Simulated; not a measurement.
# Optical response of SnTe

Aim: the dielectric function of SnTe, and the optical constants that follow from it. The cell comes from an older database entry, whose edges can differ from later determinations, mostly by under a per cent.

Method: DFT, PBE, plane-wave PAW, default files, scalar-relativistic, independent-particle optical response without local fields.

The database entry behind the starting cell differs from later determinations by our own check (about 0.3 % short), so it need not match the best structure at ambient conditions.

**1. Starting point**

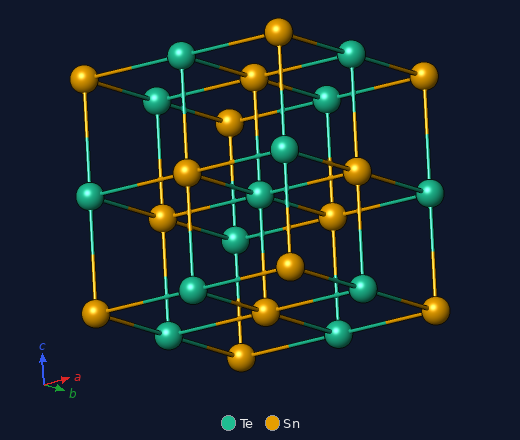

The starting structure, seen from a free direction (tellurium teal, tin orange). This picture shows the conventional cell, with its axes. Some periodic images of atoms are drawn too.

**2. Ground state and bands**

The self-consistent density comes first; it also tells whether there is a gap, which decides the occupations and the need for a Drude term.

This step: DFT, PBE, plane-wave PAW, default files, scalar-relativistic, ground state.

input.yaml

```yaml
crystal:
  lattice:
    - [0.0, 3.15085, 3.15085]
    - [3.15085, 0.0, 3.15085]
    - [3.15085, 3.15085, 0.0]
  atoms:
    - { symbol: Te, position: [0.5, 0.5, 0.5] }
    - { symbol: Sn, position: [0.0, 0.0, 0.0] }
kpoints:
  mp_grid: { grid: [6, 6, 6] }
  band_path:
    path:
      - [[0.0, 0.0, 0.0], [0.5, 0.0, 0.5], [0.5, 0.25, 0.75], [0.375, 0.375, 0.75], [0.0, 0.0, 0.0], [0.5, 0.5, 0.5], [0.625, 0.25, 0.625], [0.5, 0.25, 0.75], [0.5, 0.5, 0.5], [0.375, 0.375, 0.75]]
      - [[0.625, 0.25, 0.625], [0.5, 0.0, 0.5]]
    npoints: 6
scf:
  occupations: { method: fermi_dirac, width: 0.05 }
  n_extra_bands: 6
hamiltonian:
  xc: pbe
  pseudopotentials: { kind: paw }
output:
  forces: true
  stress: true
  populations: true
  write_bands: true
  write_density: true
  write_potential: true
  elf: true
  volumetric_format: npy
```

The run is started by

```bash
$ dft run input.yaml --threads 4 --pin off --max-ram 8192MiB --backend cpu --events-out ev --progress --plain --runs-dir out
```

Numbers of over 12 decimals in the logs are rounded to 6 here.

The log of the run:

```text
scf.n_extra_bands = 6 over 15 filled bands (N_el = 30.0): the run solves 21 bands
Engine: dft, aarch64-unknown-linux-gnu
Pseudopotentials: kind: paw
Pseudopotential: Te, paw, valence charge 16, recommended cutoff 420 eV (normal), Te.paw
Pseudopotential: Sn, paw, valence charge 14, recommended cutoff 420 eV (normal), Sn.paw
Functional definition: PBE
  parameter kappa = 0.804
  parameter beta = 0.066725
  exchange = pbe_x(kappa = kappa, mu = beta*pi^2/3)
  correlation = pbe_c(beta = beta)
Crystal: 2 atoms, lattice volume = 62.562 Å³
Basis set: ecut = 420 eV, 1243 PW (Γ), exchange–correlation on 60×60×60 points (8 copies of the dense FFT grid, shifted against one another)
Bands: 21, of which v1, the nominal top of the filled ones, is band 15 counted from 1 (14 counted from 0)
Symmetry: 48 space group operations
Space group: Fm-3m (ITA 225), of the structure as read, at distance tolerance 4.0e-5 Å
k-points: 16 of 216
Non-local potential: Te, projectors of the file, l = 0: 2, l = 1: 2, l = 2: 2, l = 3: 2
Non-local potential: Sn, projectors of the file, l = 0: 2, l = 1: 2, l = 2: 2, l = 3: 2
PAW form: soft (Blöchl's): semilocal exchange-correlation on the pseudo side does not see the compensation charge
PAW one-centre angular grid: Te, 590 points (default); XC on 64 Gauss nodes
PAW one-centre angular grid: Sn, 590 points (default); XC on 64 Gauss nodes
Initial density: superposition of atomic densities (neutral atoms: chi_scale 0, normalization atom), corrected by the library's trained network
Initial wavefunctions: pseudopotential atomic-orbital guess
Functional: x = pbe(κ = 0.804, μ = 0.219515), c = pbe(β = 0.066725)
SCF iter   1: F=—  HF=-13004.726576 eV  |F-HF|=—  |Δ(HF+E_count)|=         —  Δρ=6.70e-4  dr2=3.34e-4  ethr=1.77e-3  ⟨swp⟩=6.6  Hψ=1781  notcnv=0  defer=1
preconditioner: auto → Kerker (q_TF=auto, 2.414 Å⁻¹)  [metal: Δε(μ)=0.094 eV  Ē_g=10.244 eV  σ=0.050 eV  W_gap=0.44  n_scr=14 (ndim 8)  ℏωp=14.8 eV  f_vac=0.009  D(μ)=0.30/eV (n_scr^D=0)]
SCF iter   2: F=—  HF=-13004.725078 eV  |F-HF|=—  |Δ(HF+E_count)|=   1.50e-3  Δρ=4.45e-4  dr2=1.50e-4  ethr=1.11e-6  ⟨swp⟩=2.9  Hψ=722  notcnv=0  defer=2
SCF iter   3: F=—  HF=-13004.725112 eV  |F-HF|=—  |Δ(HF+E_count)|=   3.43e-5  Δρ=2.45e-4  dr2=5.48e-5  ethr=5.02e-7  ⟨swp⟩=2.4  Hψ=478  notcnv=0  defer=2
SCF iter   4: F=—  HF=-13004.725138 eV  |F-HF|=—  |Δ(HF+E_count)|=   2.54e-5  Δρ=7.76e-5  dr2=5.16e-6  ethr=1.83e-7  ⟨swp⟩=2.4  Hψ=440  notcnv=0  defer=2
SCF iter   5: F=—  HF=-13004.725138 eV  |F-HF|=—  |Δ(HF+E_count)|=   7.91e-7  Δρ=2.78e-5  dr2=6.66e-7  ethr=1.72e-8  ⟨swp⟩=2.0  Hψ=550  notcnv=0  defer=2
SCF iter   6: F=-13004.725139 eV  HF=-13004.725139 eV  |F-HF|=2.49e-8  |Δ(HF+E_count)|=   3.92e-7  Δρ=1.29e-5  dr2=9.44e-8  ethr=3.33e-10  ⟨swp⟩=10.1  Hψ=2502  notcnv=0
SCF 1 converged in 6 iterations: F = -13004.725139 eV  dr2 = 9.44e-8
  greatest PAW one-centre occupation: 0.998 electrons in one spin orbital (limit 2), on the Te atom at site 0 (counted from 0), in its partial waves of l = 2
NSCF: frozen V_eff on 62 k-points
SCF converged after 6 iterations
Free energy (F): -13004.725139 eV
Harris-Foulkes:  -13004.725139 eV  (|F-HF|=2.49e-8)
Internal energy: -13004.722893 eV  (E = F + TS)
E sigma→0 (E₀):  -13004.724016 eV
Entropy (-TS):   -0.002246 eV (-1.123 meV/atom)
Fermi energy:    9.745472 eV
--- Per-component energies (eV) ---
  E_band       = -353.574377
  E_kinetic    = 366.175872
  E_local      = -2152.550468  (includes V_loc(G=0)·N_el)
  E_nonlocal   = -343.017488
  E_hartree    = 1353.565893
  E_xc         = -507.775500
  E_vxc        = -201.023996  (∫ρ·V_xc dr)
  E_paw        = -8795.630519  (= ΣΔE_a)
  E_vpaw       = -730.308721  (= ΣTr[D̂ρ^β])
  E_aug_tail   = -0.000158  (compensation charges beyond the density's cutoff)
  E_ewald      = -2925.490525
  E_smearing   = -0.002246  (= −TS)
  E_closure    = 0.000000  (closes the sum)
  Σ components = -13004.725139   (vs F -13004.725139, Δ=0.00e0)
--- Forces (eV/Å), atoms counted from 1 ---
  atom   1  Te     0.00000000    -0.00000000     0.00000000
  atom   2  Sn    -0.00000000     0.00000000    -0.00000000
  max |Σ_I F_I| component: 2.72e-29 eV/Å
--- Stress (GPa, compression-positive) ---
        2.291338      -0.000000      -0.000000
       -0.000000       2.291338      -0.000000
        0.000000       0.000000       2.291338
  P = ⅓ Tr σ = 2.2913 GPa (22.913 kbar)
--- Band table (eV; the first three rows and the last of 16) ---
  k-point 0: bands = [... 11 lower, 5.0040, 7.5415, 7.5415, 7.5415, 13.0367, 13.0367, 13.0367, 14.4597, ... 2 higher]
  k-point 1: bands = [... 11 lower, 3.8819, 7.5844, 7.5844, 8.2912, 11.9887, 11.9887, 12.0363, 14.4504, ... 2 higher]
  k-point 2: bands = [... 11 lower, 2.2031, 7.7393, 7.7393, 9.0869, 10.6395, 10.6395, 10.6971, 15.5649, ... 2 higher]
  k-point 15: bands = [... 11 lower, 2.4918, 4.4569, 5.3338, 7.7954, 11.7999, 13.1400, 15.0817, 15.2848, ... 2 higher]
--- Löwdin populations: 2 sites ---
  site symbol       q [e]
     0     Te     16.0613
     1     Sn     13.8750
  spilling = 0.002122 (of n_electrons = 30.000000)
```

Wall time 0.89 s (4 threads of Arm Neoverse V2, shared host); peak memory 0.34 GiB.

This step gave:

```
free energy                  : -13004.7251 eV
Fermi energy                 : 9.745 eV
electrons                    : 30
symmetry operations          : 48
pressure                     : 2.291 GPa
volume                       : 62.56 Å³
gap on the path              : 0.09643 eV
least direct gap on the path : 0.09643 eV
```

The gap, 0.10 eV, is so small that the occupations stay smeared, and the carriers that the smearing makes get a Drude term. The cell is left with a pressure of 2.3 GPa, as it stands unrelaxed at this level.

The electronic bands at the labelled points (eV, zero at the Fermi level; v1 is the highest filled band, c1 the lowest empty one):

```
    point     v4     v3     v2     v1    c1    c2    c3    c4
        Γ  -4.74  -2.20  -2.20  -2.20  3.29  3.29  3.29  4.71
        X  -6.53  -5.64  -3.80  -3.80  2.12  4.87  4.87  6.33
        W  -7.43  -4.89  -4.89  -0.88  0.79  4.57  4.57  6.01
        K  -7.48  -5.24  -3.31  -2.77  2.97  3.03  4.14  5.50
        Γ  -4.74  -2.20  -2.20  -2.20  3.29  3.29  3.29  4.71
        L  -8.40  -1.87  -1.87  -0.05  0.05  0.31  0.31  7.71
        U  -7.48  -5.24  -3.31  -2.77  2.97  3.03  4.14  5.50
        W  -7.43  -4.89  -4.89  -0.88  0.79  4.57  4.57  6.01
        L  -8.40  -1.87  -1.87  -0.05  0.05  0.31  0.31  7.71
        K  -7.48  -5.24  -3.31  -2.77  2.97  3.03  4.14  5.50
jump to U  -7.48  -5.24  -3.31  -2.77  2.97  3.03  4.14  5.50
        X  -6.53  -5.64  -3.80  -3.80  2.12  4.87  4.87  6.33
```

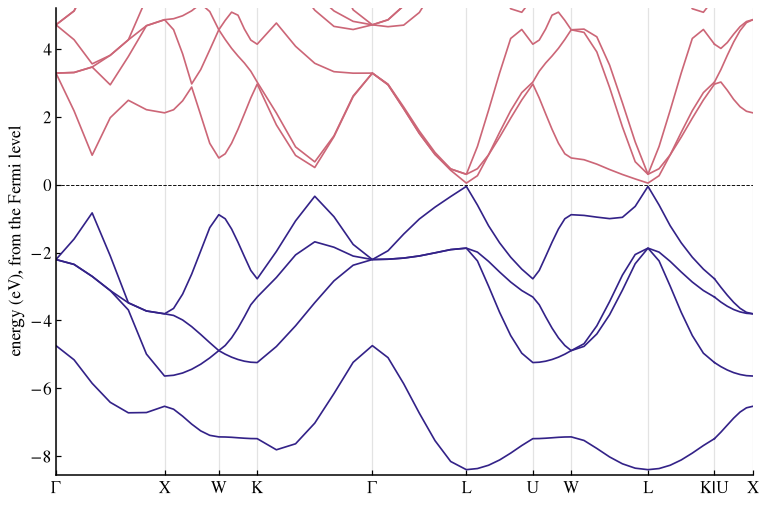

Electronic bands along the path; lines of filled and empty bands in two colours.

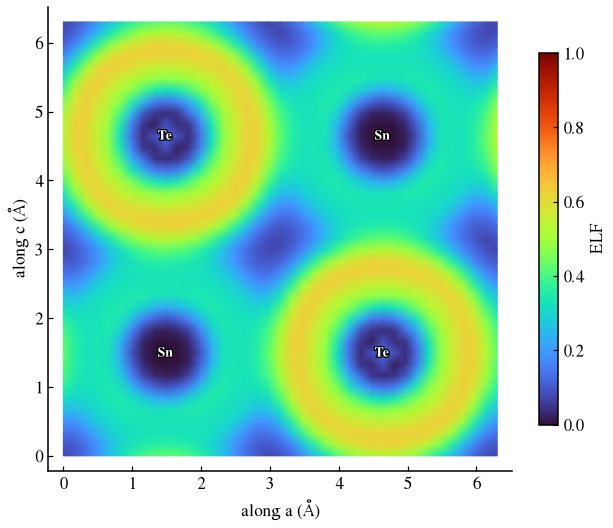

ELF in the ac plane of the conventional cell at fractional y = 0.000, with atoms of Te and Sn within 0.2 Å of it. It is the smooth field of the valence electrons, not physical close to the nuclei. The map starts off the cell's origin, so that atoms lie inside it.

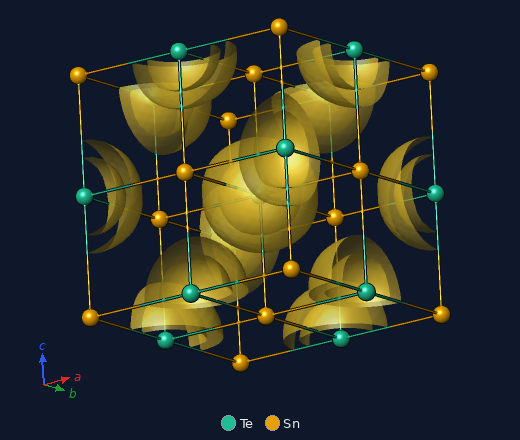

Surface of ELF = 0.55.

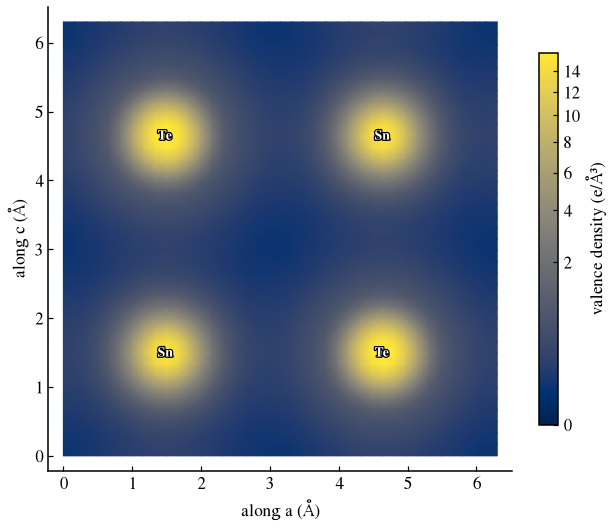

Valence density in the ac plane of the conventional cell at fractional y = 0.000, with atoms of Te and Sn within 0.2 Å of it. It is the smooth field of the valence electrons, not physical close to the nuclei. The map starts off the cell's origin, so that atoms lie inside it. The colour scale is stretched toward low values.

**3. Spectrum**

With the density converged, the vertical transitions are summed over the zone.

This step: DFT, PBE, plane-wave PAW, default files, scalar-relativistic, independent-particle optical response without local fields.

input.yaml, the sections that differ from step 2:

```yaml
kpoints:
  mp_grid: { grid: [8, 8, 8] }
scf:
  occupations: { method: fermi_dirac, width: 0.05 }
output:
  optics:
    e_range: [0, 22]
    de: 0.05
    sigma: 0.1
    drude_damping: 0.1
    nscf_kmesh: { grid: [14, 14, 14] }
    bands: { spectra_wanted_up_to: 22 }
# crystal, hamiltonian: as in step 2
```

The log of the run:

```text
[...]
Crystal: 2 atoms, lattice volume = 62.562 Å³
Basis set: ecut = 420 eV, 1243 PW (Γ)
Bands: 19, of which v1, the nominal top of the filled ones, is band 15 counted from 1 (14 counted from 0)
Symmetry: 48 space group operations
[...]
k-points: 29 of 512
[...]
SCF iter   1: F=—  HF=-13004.724676 eV  |F-HF|=—  |Δ(HF+E_count)|=         —  Δρ=6.52e-4  dr2=2.98e-4  ethr=1.77e-3  ⟨swp⟩=6.2  Hψ=2870  notcnv=0
[...]
SCF iter  10: F=-13004.723109 eV  HF=-13004.723109 eV  |F-HF|=3.64e-12  |Δ(HF+E_count)|=  1.09e-11  Δρ=1.43e-8  dr2=1.11e-13  ethr=1.00e-12  ⟨swp⟩=3.1  Hψ=1412  notcnv=0
SCF 1 converged in 10 iterations: F = -13004.723109 eV  dr2 = 1.11e-13
[...]
NSCF: frozen V_eff on 104 k-points
output.optics: what the bands over the 55 summed would add to eps1, eps2 and the energy-loss function is held between a lower and an upper bound (5 Lanczos steps). eps1, eps2 and their loss function (loss_summed_bands) are given on every row as the summed bands alone make them. Along an axis, on a row where the two bounds hold the loss function to about 1 % of the greater of itself and 0.5 % of |1/eps|, its cell (loss_completed) is given, with the completed eps1 and eps2 that it is formed of (a cell that is left empty reads nan in the table and null in the record). The two bounds hold it so along every axis on all 440 rows up to 22.000 eV. [rest of the remark cut]
SCF converged after 10 iterations
Free energy (F): -13004.723109 eV
[...]
Internal energy: -13004.722121 eV  (E = F + TS)
E sigma→0 (E₀):  -13004.722615 eV
Entropy (-TS):   -0.000988 eV (-0.494 meV/atom)
Fermi energy:    9.749470 eV
[...]
--- Band table (eV; the first three rows and the last of 29) ---
  k-point 0: bands = [... 11 lower, 5.0084, 7.5440, 7.5440, 7.5440, 13.0400, 13.0400, 13.0400, 14.4622]
  k-point 1: bands = [... 11 lower, 4.2971, 7.5670, 7.5670, 8.0439, 12.3615, 12.3615, 12.3945, 14.3993]
  k-point 2: bands = [... 11 lower, 3.0166, 7.6501, 7.6501, 8.7393, 11.2621, 11.2621, 11.3322, 14.8279]
  k-point 28: bands = [... 11 lower, 2.3186, 4.8598, 4.8598, 8.8659, 10.5387, 14.3174, 14.3174, 15.7590]
```

Run time: 54 s. Hardware: 4 threads; peak memory 1.4 GiB.

This step gave:

* main peak of the optical conductivity above 1 eV, first axis: 1.576 eV
* centre of weight of the strongest loss peak in the window: 14.80 eV
* Drude plasma energy, first axis: 0.5134 eV
* bands summed: 55
* spectra valid up to: 32.83 eV
* program's estimate of the k-sum error in Im epsilon: 0.09 %
* electrons in the f-sum: 24.93

The Im ε, any direction has structure finer than the step of the table below, so its rows give means over 2 eV, whole bins alone (the curve runs from 0.3 to 22 eV). Peaks (eV: height): 1.6: 105.

Table of Im ε, any direction by photon energy; means over each step:

```
photon energy (eV)  Im ε, any direction
                 2                 47.5
                 4                 3.93
                 6                 5.01
                 8                 2.31
                10                0.983
                12                0.536
                14                0.325
                16                0.246
                18                0.143
                20                0.101
```

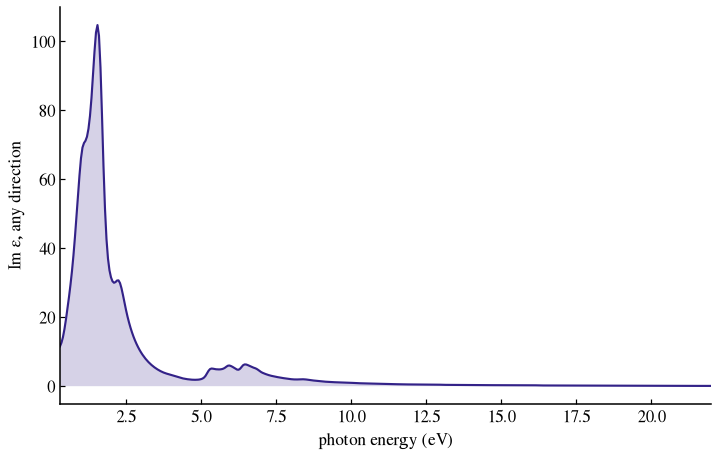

Im ε, any direction against photon energy.

Table of Re ε, any direction by photon energy:

```
photon energy (eV)  Re ε, any direction
                 2                -24.8
                 4                -6.81
                 6                -1.55
                 8                -2.50
                10                -1.36
                12               -0.506
                14              -0.0719
                16                0.205
                18                0.432
                20                0.618
                22                0.875
```

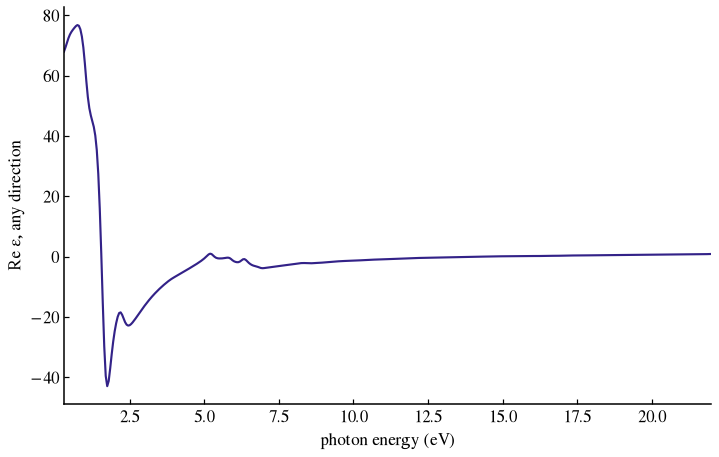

Re ε, any direction, plotted against photon energy.

Values under 1 per cm are given as 1. The absorption coefficient, any direction by photon energy:

```
photon energy (eV)  absorption coefficient, any direction (1/cm)
              1.00                                         3.8e5
              2.00                                         1.2e6
              3.00                                         1.3e6
              4.00                                         1.1e6
              5.00                                         6.0e5
              6.00                                         1.2e6
              7.00                                         1.5e6
              8.00                                         1.4e6
              9.00                                         1.3e6
             10.00                                         1.2e6
             11.00                                         1.1e6
             12.00                                         9.5e5
             13.00                                         8.6e5
             14.00                                         6.3e5
             15.00                                         4.8e5
             16.00                                         4.2e5
             17.00                                         2.4e5
             18.00                                         1.9e5
             19.00                                         1.5e5
             20.00                                         1.3e5
             21.00                                         1.1e5
             22.00                                         92577
```

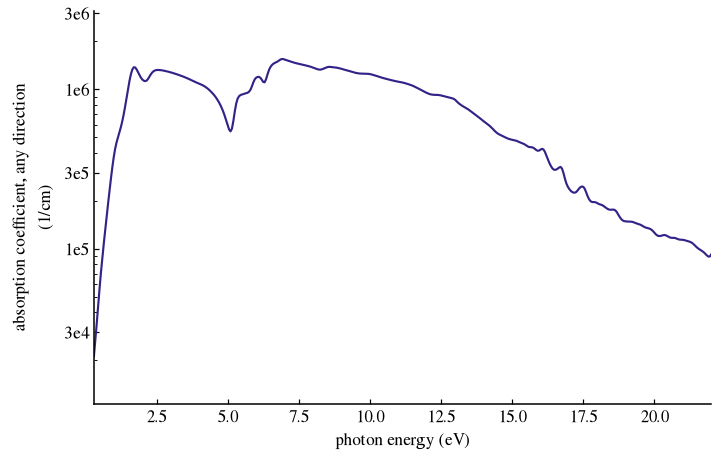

Absorption coefficient, any direction, plotted against photon energy.

[end of part 1 of 2]

[Logs are printed without paths, hosts, clocks, repeated set-up lines and the standing remarks that a program may print on its own settings, such as how far it seeks lower states.]

[Hosts, paths, dates, database ids (printed as entryN), source tags and the programs' standing remarks are cut or masked in the printed files.]
